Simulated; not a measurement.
## MgB2 (P6/mmm): phonon-mediated transition temperature

Aim: the phonon-mediated transition temperature of MgB2 (P6/mmm) at ambient pressure, over a range of μ*. The cell shown first is a relaxed one, from steps not shown here.

Method: DFT PBE, scalar-relativistic, plane waves, PAW; PAW set soft_1.

The experiments to compare with:

“Electronic structure of single-crystalline MgxAl1-xB2 probed by x-ray diffraction multipole refinements and polarization-dependent x-ray absorption spectroscopy” (2012, arxiv:1208.1684) reports for MgB2, by resistive transition (11B crystal grown in Mg flux, 10-90% width 1.8 K): superconducting transition temperature (superconducting transition) 38.8 K.

### 1. The cell after earlier relaxation steps

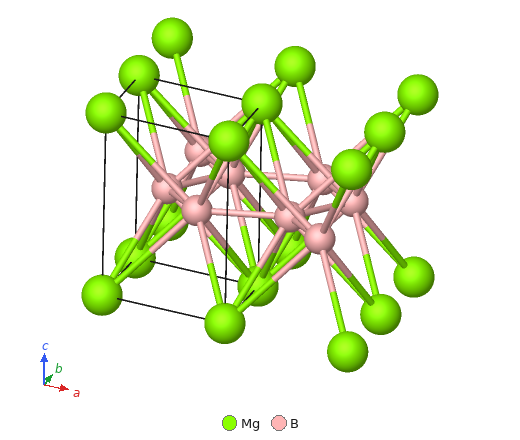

The cell as given, slightly off an axis (magnesium green, boron pink). 2×2×1 cells are drawn. Some periodic images of atoms are drawn too.

### 2. Electron–phonon run: q 3×3×3, k 12×12×9, scattering 18×18×12

The run that gives the couplings also evaluates McMillan's and Allen and Dynes's formulas and, where asked, the Eliashberg equations, over a range of μ*.

input.yaml reads:

```yaml
crystal:
  lattice:
    - [3.07814045, 0.0, 0.0]
    - [-1.539070225, 2.6657478261, 0.0]
    - [0.0, 0.0, 3.5147603747]
  atoms:
    - { symbol: Mg, position: [0.0, 0.0, 0.0] }
    - { symbol: B, position: [0.3333333333, 0.6666666667, 0.5] }
    - { symbol: B, position: [0.6666666667, 0.3333333333, 0.5] }
kpoints:
  mp_grid: { grid: [12, 12, 9] }
hamiltonian:
  xc: pbe
  pseudopotentials: { kind: paw, paw: { folder: soft_1 } }
scf:
  occupations: { method: methfessel_paxton, width: 0.2 }
output:
  eigenvalues: true
phonons:
  method: dfpt
  qmesh: [3, 3, 3]
  temperatures: { t_max: 1000, t_step: 50 }
  qpath:
    path:
      - [[0.0, 0.0, 0.0], [0.5, 0.0, 0.0], [0.33333333, 0.33333333, 0.0], [0.0, 0.0, 0.0], [0.0, 0.0, 0.5], [0.5, 0.0, 0.5], [0.33333333, 0.33333333, 0.5], [0.0, 0.0, 0.5]]
      - [[0.5, 0.0, 0.5], [0.5, 0.0, 0.0]]
    npoints: 6
  electrical_resistivity:
    mesh: [18, 18, 12]
    temperatures: [20.0, 50.0, 80.0, 100.0, 150.0, 200.0, 273.0, 300.0, 400.0, 500.0, 600.0, 800.0]
  superconductivity: { mesh: [18, 18, 12] }
```

The run is started by

```sh
$ dft run input.yaml --threads 16 --pin off --max-ram 92160MiB --backend cuda --events-out ev --progress --plain --runs-dir out --max-vram 78GiB
```

Numbers of over 12 decimals in the logs are rounded to 6 here.

The program printed:

```text
Warning: phonons: the dynamical matrix that this run interpolates holds no multipole term above the dipole-dipole one, and a site of this crystal is no centre of inversion, so its interpolated transverse optical and acoustic branches and sound speeds can stay off near Gamma, and the density of states and the thermodynamics with them. What a run solves at a wave vector of phonons.qpoints, Gamma apart, where the deck admits one, is free of this, and under fd what a larger phonons.supercell samples
Engine: dft, aarch64-unknown-linux-gnu
Pseudopotentials: kind: paw
Pseudopotential: Mg, paw, valence charge 10, recommended cutoff 420 eV (normal), soft_1/Mg.paw
Pseudopotential: B, paw, valence charge 3, recommended cutoff 420 eV (normal), soft_1/B.paw
Functional definition: PBE
  parameter kappa = 0.804
  parameter beta = 0.066725
  exchange = pbe_x(kappa = kappa, mu = beta*pi^2/3)
  correlation = pbe_c(beta = beta)
[...]
Crystal: 3 atoms, lattice volume = 28.841 Å³
Basis set: ecut = 420 eV, 563 PW (Γ), exchange–correlation on 48×48×48 points (8 copies of the dense FFT grid, shifted against one another)
Bands: 12, of which v1, the nominal top of the filled ones, is band 8 counted from 1 (7 counted from 0)
Symmetry: 24 space group operations
k-points: 95 of 1296
Non-local potential: Mg, projectors of the file, l = 0: 3, l = 1: 2, l = 2: 1
Non-local potential: B, projectors of the file, l = 0: 2, l = 1: 2, l = 2: 1
PAW form: soft (Blöchl's): semilocal exchange-correlation on the pseudo side does not see the compensation charge
PAW one-centre angular grid: Mg, 110 points (default); XC on 64 Gauss nodes
PAW one-centre angular grid: B, 110 points (default); XC on 64 Gauss nodes
Initial density: superposition of atomic densities (chi_scale 0.1, normalization cell, long waves kept (reshape's long-wave potential 0.00 eV rms))
Initial wavefunctions: pseudopotential atomic-orbital guess
[...]
Functional: x = pbe(κ = 0.804, μ = 0.219515), c = pbe(β = 0.066725)
SCF iter   1: F=—  HF=-2237.068594 eV  |F-HF|=—  |Δ(HF+E_count)|=         —  Δρ=7.78e-2  dr2=2.93e0  ethr=3.10e-3  ⟨swp⟩=5.0  Hψ=5886  notcnv=0
preconditioner: auto → none  [insulator: Δε(μ)=0.286 eV  Ē_g=11.690 eV  σ=0.200 eV  W_gap=0.64  n_scr=8 (ndim 8)  ℏωp=19.6 eV  f_vac=0.000  D(μ)=0.44/eV (n_scr^D=0)  ε∞_Penn≈3.8]
SCF iter   2: F=—  HF=-2236.022358 eV  |F-HF|=—  |Δ(HF+E_count)|=    1.05e0  S|Δr|=    0.00e0  Δρ=1.54e-2  dr2=3.80e-2  ethr=3.10e-3  ⟨swp⟩=2.6  Hψ=2682  notcnv=0
[...]
SCF iter   8: F=-2236.025940 eV  HF=-2236.025940 eV  |F-HF|=4.55e-13  |Δ(HF+E_count)|=  2.34e-10  S|Δr|=    0.00e0  Δρ=6.05e-8  dr2=9.17e-13  ethr=1.00e-12  ⟨swp⟩=6.5  Hψ=6154  notcnv=0
SCF 1 converged in 8 iterations: F = -2236.025940 eV  dr2 = 9.17e-13
  greatest PAW one-centre occupation: 1.000 electrons in one spin orbital (limit 2), on the Mg atom at site 0 (counted from 0), in its partial waves of l = 0
[...]
iter 1 solved again at ethr=5.61e-8 eV; its pass at ethr=3.10e-3 eV (dr2=8.98e-6 eV) is discarded
SCF iter   1: F=—  HF=-2236.025912 eV  |F-HF|=—  |Δ(HF+E_count)|=         —  Δρ=3.27e-7  dr2=1.80e-11  ethr=5.61e-8  ⟨swp⟩=3.3  Hψ=9592  notcnv=0
eigensolver tolerance schedule: the retry pair's looser diagonalisation over-reported the residual by 499038.51 of it (diagonalisation noise at an unbounded share of the residual, at the tolerance the schedule requests for it); recorded, not acted on — ethr = c·dr2/N_el stays at c = 1.0e-1
preconditioner: auto → none  [metal: Δε(μ)=0.051 eV  Ē_g=11.199 eV  σ=0.200 eV  W_gap=0.21  n_scr=8 (ndim 8)  ℏωp=19.6 eV  f_vac=0.000  D(μ)=0.50/eV (n_scr^D=0)]
SCF iter   2: F=—  HF=-2236.025940 eV  |F-HF|=—  |Δ(HF+E_count)|=   2.85e-5  S|Δr|=    0.00e0  Δρ=1.87e-7  dr2=7.85e-12  ethr=1.00e-12  ⟨swp⟩=3.4  Hψ=6424  notcnv=0
SCF iter   3: F=-2236.025940 eV  HF=-2236.025940 eV  |F-HF|=1.82e-12  |Δ(HF+E_count)|=  1.68e-11  S|Δr|=    0.00e0  Δρ=1.06e-7  dr2=1.92e-12  ethr=1.00e-12  ⟨swp⟩=1.7  Hψ=2798  notcnv=0
SCF 2 converged in 3 iterations: F = -2236.025940 eV  dr2 = 1.92e-12
[...]
SCF 3 converged in 8 iterations: F = -2236.025940 eV  dr2 = 9.31e-13
[...]
SCF converged after 8 iterations
[...]
mean free path at 50 K (of a tensor a third of its trace): 13308 nm by what each carries, 9471 by the Fermi surface alone
  Hall coefficient in a weak field at 50 K (a third of the trace): -7.340e-11 m³/C (how far it moves between the two finest meshes is not known); by each state's relaxation time: -9.716e-11 m³/C; by a constant relaxation time: 1.450e-11 m³/C
  mean free path at 80 K (of a tensor a third of its trace): 1356 nm by what each carries, 1061 by the Fermi surface alone
  Hall coefficient in a weak field at 80 K (a third of the trace): -1.294e-11 m³/C (how far it moves between the two finest meshes is not known); by each state's relaxation time: -1.889e-11 m³/C; by a constant relaxation time: 1.433e-11 m³/C
  mean free path at 100 K (of a tensor a third of its trace): 535 nm by what each carries, 424 by the Fermi surface alone
  Hall coefficient in a weak field at 100 K (a third of the trace): 1.920e-12 m³/C (how far it moves between the two finest meshes is not known); by each state's relaxation time: 1.027e-12 m³/C; by a constant relaxation time: 1.424e-11 m³/C
  mean free path at 150 K (of a tensor a third of its trace): 123 nm by what each carries, 96.7 by the Fermi surface alone
  Hall coefficient in a weak field at 150 K (a third of the trace): 1.539e-11 m³/C (how far it moves between the two finest meshes is not known); by each state's relaxation time: 1.825e-11 m³/C; by a constant relaxation time: 1.411e-11 m³/C
  mean free path at 200 K (of a tensor a third of its trace): 51.1 nm by what each carries, 39.9 by the Fermi surface alone
  Hall coefficient in a weak field at 200 K (a third of the trace): 1.769e-11 m³/C (how far it moves between the two finest meshes is not known); by each state's relaxation time: 2.058e-11 m³/C; by a constant relaxation time: 1.407e-11 m³/C
  mean free path at 273 K (of a tensor a third of its trace): 22.8 nm by what each carries, 18.1 by the Fermi surface alone
  Hall coefficient in a weak field at 273 K (a third of the trace): 1.551e-11 m³/C (how far it moves between the two finest meshes is not known); by each state's relaxation time: 1.831e-11 m³/C; by a constant relaxation time: 1.408e-11 m³/C
  mean free path at 300 K (of a tensor a third of its trace): 18.4 nm by what each carries, 14.7 by the Fermi surface alone
  Hall coefficient in a weak field at 300 K (a third of the trace): 1.434e-11 m³/C (how far it moves between the two finest meshes is not known); by each state's relaxation time: 1.726e-11 m³/C; by a constant relaxation time: 1.409e-11 m³/C
  mean free path at 400 K (of a tensor a third of its trace): 10.4 nm by what each carries, 8.57 by the Fermi surface alone
  Hall coefficient in a weak field at 400 K (a third of the trace): 1.074e-11 m³/C (how far it moves between the two finest meshes is not known); by each state's relaxation time: 1.422e-11 m³/C; by a constant relaxation time: 1.407e-11 m³/C
  mean free path at 500 K (of a tensor a third of its trace): 7.25 nm by what each carries, 6.06 by the Fermi surface alone
  Hall coefficient in a weak field at 500 K (a third of the trace): 8.552e-12 m³/C (how far it moves between the two finest meshes is not known); by each state's relaxation time: 1.238e-11 m³/C; by a constant relaxation time: 1.399e-11 m³/C
  mean free path at 600 K (of a tensor a third of its trace): 5.60 nm by what each carries, 4.72 by the Fermi surface alone
  Hall coefficient in a weak field at 600 K (a third of the trace): 7.221e-12 m³/C (how far it moves between the two finest meshes is not known); by each state's relaxation time: 1.119e-11 m³/C; by a constant relaxation time: 1.383e-11 m³/C
  mean free path at 800 K (of a tensor a third of its trace): 3.92 nm by what each carries, 3.31 by the Fermi surface alone
  Hall coefficient in a weak field at 800 K (a third of the trace): 5.583e-12 m³/C (how far it moves between the two finest meshes is not known); by each state's relaxation time: 9.557e-12 m³/C; by a constant relaxation time: 1.338e-11 m³/C
  the resistivity times a path that all electrons share, by the Fermi surface of the deck's mesh alone (a third of the trace): 9.227e-16 Ω·m²
  not converged in the mesh (λ; λ_tr; the resistivity at 20 K by 77.78 %; the resistivity at 50 K by 13.65 %; the resistivity at 80 K by 7.58 %; the resistivity at 100 K by 8.07 %; the resistivity at 150 K by 8.66 %; the resistivity at 200 K by 8.63 %; the resistivity at 273 K by 8.34 %; the resistivity at 300 K by 8.23 %; the resistivity at 400 K by 7.96 %; the resistivity at 500 K by 7.88 %; the resistivity at 600  [...]
  vibrations of 27 cells: unjudged by the run; compare a larger repeat
  the changes of the potential over all sites missed a rigid shift's by 0.00 % (the site terms' by 0.00 %)
  at the force constants' own smearing the fine mesh and the k-points of their solves give squared frequencies that differ by 14.2 % of the larger at the most, at (0, 0, 0)
--- Superconductivity: potentials and phonons of a 3×3×3 supercell ---
           mesh         λ    ħω_log (meV)  μ* declared at (meV)
       18×18×12    0.6508          59.666               65.044
          9×9×6    0.6260          60.408               65.450
  λ by the species' shares of the modes' patterns: Mg 0.0821, B 0.5686
  with the Fermi level up to 101.4 meV (the hardest mode) off, states and modes as they are: density of states 0.3379 to 0.3585 /eV of one spin and cell, λ 0.6360 to 0.6681
  transition temperature on the deck's mesh (K), isotropic and anisotropic, restricted to the Fermi surface (FSR) and over the full bandwidth (FBW), and the last with the density of states resolved in a narrower window:
        μ*   McMillan   Allen–Dynes      iso. FSR      iso. FBW    aniso. FSR    aniso. FBW  narrow window
      0.08     23.798        24.602        23.602        23.572        43.595        43.586         43.586
      0.10     19.971        20.587        19.333        19.312        40.110        40.106         40.106
      0.12     16.421        16.885        15.500        15.484        36.930        36.929         36.930
      0.13     14.759        15.160        13.752        13.739        35.452        35.452         35.454
      0.14     13.179        13.523        12.120        12.109        34.047        34.048         34.049
      0.16     10.275        10.523         9.203         9.195        31.447        31.448         31.451
      0.20      5.577         5.694         4.751         4.745        27.029        27.029         27.033
  isotope coefficients −∂ln Tc/∂ln M under μ* = 0.13, the force constants as they are, of the isotropic transitions restricted to the Fermi surface and over the full bandwidth: Mg 0.049 and 0.049, B 0.347 and 0.346
  gaps at the Fermi level over the full bandwidth under μ* = 0.1, 10.026 K: 0.762 to 8.035 meV
  gaps at the Fermi level over the full bandwidth under μ* = 0.13, 8.863 K: 0.201 to 6.955 meV
  gaps at the Fermi level over the full bandwidth under μ* = 0.16, 7.862 K: -0.215 to 6.067 meV
  not converged in the mesh (λ, the transition temperature): between neighbouring meshes, the two finest first, λ moves by 3.81 % and the anisotropic transition temperature over the full bandwidth at μ* = 0.13 by 6.55 %; converged means that the two finest part by at most 2.00 % and 5.00 %
  vibrations of 27 cells: unjudged by the run; compare a larger repeat
  the changes of the potential over all sites missed a rigid shift's by 0.00 % (the site terms' by 0.00 %)
  at the force constants' own smearing the fine mesh and the k-points of their solves give squared frequencies that differ by 14.2 % of the larger at the most, at (0, 0, 0)
```

The job ended after 30 s (1 × NVIDIA GB200 with 16 threads of Arm Neoverse V2, shared host; peak memory 3.2 GiB; 4.1 min of CPU time).

In the SCF lines HF is the Harris–Foulkes energy and dr2 the Hartree energy of the density residual, in eV; the loop may stop once dr2 is under the threshold and the program's other checks hold. Hψ counts applications of the Hamiltonian.

Numbers from this step:

* volume per atom: 9.614 Å³/atom
* metallic on mesh: yes
* gap on the k-mesh: 0 eV
* zero point energy: 0.2665 eV/cell
* share of imaginary modes in the plain interpolation between solved wavevectors: 0
* highest frequency, solved or plainly interpolated: 814.2 cm⁻¹
* Debye temperature (second moment): 958 K
* resistivity at 300 K: 6.323 μΩ cm, mean of the axes
* coupling constant λ: 0.6508
* density of states at the Fermi level: 0.35 states/eV a spin and cell
* log mean phonon energy ħω_log: 59.67 meV
* transport coupling constant λ_tr: 0.5791, 0.5791, 0.4153 (xx, yy, zz)
* Drude plasma energy: 7.17, 7.17, 6.863 eV (xx, yy, zz)
* resistivity times mean free path: 8.491, 8.491, 10.7 × 10⁻¹⁶ Ω m² (xx, yy, zz)
* second-moment phonon energy ħω₂: 65.04 meV

Transition temperatures:

```tsv
μ*	McMillan Tc (K)	Allen–Dynes Tc (K)	isotropic Fermi-surface Tc (K)	isotropic full bandwidth Tc (K)	anisotropic Fermi-surface Tc (K)	anisotropic full bandwidth Tc (K)	anisotropic narrow window Tc (K)
0.08	23.8	24.6	23.6	23.6	43.6	43.6	43.6
0.1	20	20.6	19.3	19.3	40.1	40.1	40.1
0.12	16.4	16.9	15.5	15.5	36.9	36.9	36.9
0.13	14.8	15.2	13.8	13.7	35.5	35.5	35.5
0.14	13.2	13.5	12.1	12.1	34	34	34
0.16	10.3	10.5	9.2	9.19	31.4	31.4	31.5
0.2	5.58	5.69	4.75	4.74	27	27	27
```

### 3. Resistivity: q 6×6×4, k 12×12×12, scattering 24×24×16

The next rung changes the q mesh, which sets the reach of the force constants and couplings; the k mesh of the density and its response; the scattering mesh, which samples the Fermi surface.

Changes to input.yaml since step 2:

```diff
@@ -10,3 +10,3 @@
 kpoints:
-  mp_grid: { grid: [12, 12, 9] }
+  mp_grid: { grid: [12, 12, 12] }
 hamiltonian:
@@ -20,3 +20,3 @@
   method: dfpt
-  qmesh: [3, 3, 3]
+  qmesh: [6, 6, 4]
   temperatures: { t_max: 1000, t_step: 50 }
@@ -28,4 +28,4 @@
   electrical_resistivity:
-    mesh: [18, 18, 12]
+    mesh: [24, 24, 16]
     temperatures: [20.0, 50.0, 80.0, 100.0, 150.0, 200.0, 273.0, 300.0, 400.0, 500.0, 600.0, 800.0]
-  superconductivity: { mesh: [18, 18, 12] }
+  superconductivity: { mesh: [24, 24, 16] }
```

The program printed:

```text
[...]
Crystal: 3 atoms, lattice volume = 28.841 Å³
Basis set: ecut = 420 eV, 563 PW (Γ), exchange–correlation on 48×48×48 points (8 copies of the dense FFT grid, shifted against one another)
Bands: 12, of which v1, the nominal top of the filled ones, is band 8 counted from 1 (7 counted from 0)
Symmetry: 24 space group operations
k-points: 133 of 1728
[...]
SCF iter   1: F=—  HF=-2237.066394 eV  |F-HF|=—  |Δ(HF+E_count)|=         —  Δρ=7.79e-2  dr2=2.94e0  ethr=3.10e-3  ⟨swp⟩=5.0  Hψ=8206  notcnv=0
[...]
SCF iter   2: F=—  HF=-2236.411270 eV  |F-HF|=—  |Δ(HF+E_count)|=   6.55e-1  S|Δr|=    0.00e0  Δρ=4.63e-2  dr2=1.15e0  ethr=3.10e-3  ⟨swp⟩=2.0  Hψ=3286  notcnv=0
[...]
SCF iter   9: F=-2236.025598 eV  HF=-2236.025598 eV  |F-HF|=2.73e-12  |Δ(HF+E_count)|=  1.28e-10  S|Δr|=    0.00e0  Δρ=1.14e-7  dr2=1.84e-12  ethr=1.00e-12  ⟨swp⟩=4.5  Hψ=7807  notcnv=0
SCF 1 converged in 9 iterations: F = -2236.025598 eV  dr2 = 1.84e-12
[...]
SCF iter   3: F=-2236.025598 eV  HF=-2236.025598 eV  |F-HF|=1.82e-12  |Δ(HF+E_count)|=  2.73e-12  S|Δr|=    0.00e0  Δρ=1.22e-7  dr2=2.00e-12  ethr=1.00e-12  ⟨swp⟩=1.9  Hψ=4006  notcnv=0
SCF 2 converged in 3 iterations: F = -2236.025598 eV  dr2 = 2.00e-12
[...]
SCF 3 converged in 9 iterations: F = -2236.025598 eV  dr2 = 1.83e-12
[...]
SCF converged after 9 iterations
[...]
vibrations of 144 cells: unjudged by the run; compare a larger repeat
[...]
--- Superconductivity: potentials and phonons of a 6×6×4 supercell ---
           mesh         λ    ħω_log (meV)  μ* declared at (meV)
       24×24×16    0.6233          60.281               65.447
        12×12×8    0.6000          60.395               65.584
          6×6×4    0.4376          61.361               67.132
  λ by the species' shares of the modes' patterns: Mg 0.0760, B 0.5474
[...]
0.08     21.615        22.296        21.354        21.309        39.341        39.625         39.595
      0.10     17.902        18.416        17.256        17.221        35.877        36.138         36.112
      0.12     14.491        14.873        13.615        13.588        32.733        32.971         32.950
      0.13     12.909        13.236        11.971        11.947        31.279        31.505         31.486
      0.14     11.414        11.692        10.446        10.425        29.902        30.116         30.100
      0.16      8.699         8.895         7.753         7.737        27.367        27.560         27.548
      0.20      4.434         4.521         3.763         3.753        23.113        23.266         23.261
[...]
vibrations of 144 cells: unjudged by the run; compare a larger repeat
[...]
```

Elapsed: 2 min, on 1 × NVIDIA GB200 with 16 threads; peak memory 7 GiB; 12 min of CPU time.

Numbers from this step:

- zero point energy: 0.2645 eV/cell
- highest frequency, solved or plainly interpolated: 837.7 cm⁻¹
- Debye temperature (second moment): 949 K
- resistivity at 300 K: 6.308 μΩ cm, mean of the axes
- coupling constant λ: 0.6233
- density of states at the Fermi level: 0.3502 states/eV a spin and cell
- log mean phonon energy ħω_log: 60.28 meV
- transport coupling constant λ_tr: 0.5641, 0.5641, 0.4121 (xx, yy, zz)
- Drude plasma energy: 7.158, 7.158, 6.791 eV (xx, yy, zz)
- resistivity times mean free path: 8.52, 8.52, 10.61 × 10⁻¹⁶ Ω m² (xx, yy, zz)
- second-moment phonon energy ħω₂: 65.45 meV

Transition temperatures:

```tsv
μ*	McMillan Tc (K)	Allen–Dynes Tc (K)	isotropic Fermi-surface Tc (K)	isotropic full bandwidth Tc (K)	anisotropic Fermi-surface Tc (K)	anisotropic full bandwidth Tc (K)	anisotropic narrow window Tc (K)
0.08	21.6	22.3	21.4	21.3	39.3	39.6	39.6
0.1	17.9	18.4	17.3	17.2	35.9	36.1	36.1
0.12	14.5	14.9	13.6	13.6	32.7	33	32.9
0.13	12.9	13.2	12	11.9	31.3	31.5	31.5
0.14	11.4	11.7	10.4	10.4	29.9	30.1	30.1
0.16	8.7	8.9	7.75	7.74	27.4	27.6	27.5
0.2	4.43	4.52	3.76	3.75	23.1	23.3	23.3
```

(Part 1 of 2 ends here.)

[Logs are printed without paths, hosts, clocks, repeated set-up lines and the standing remarks that a program may print on its own settings, such as how far it seeks lower states.]

[Hosts, paths, dates, database ids (printed as entryN), source tags and the programs' standing remarks are cut or masked in the printed files.]
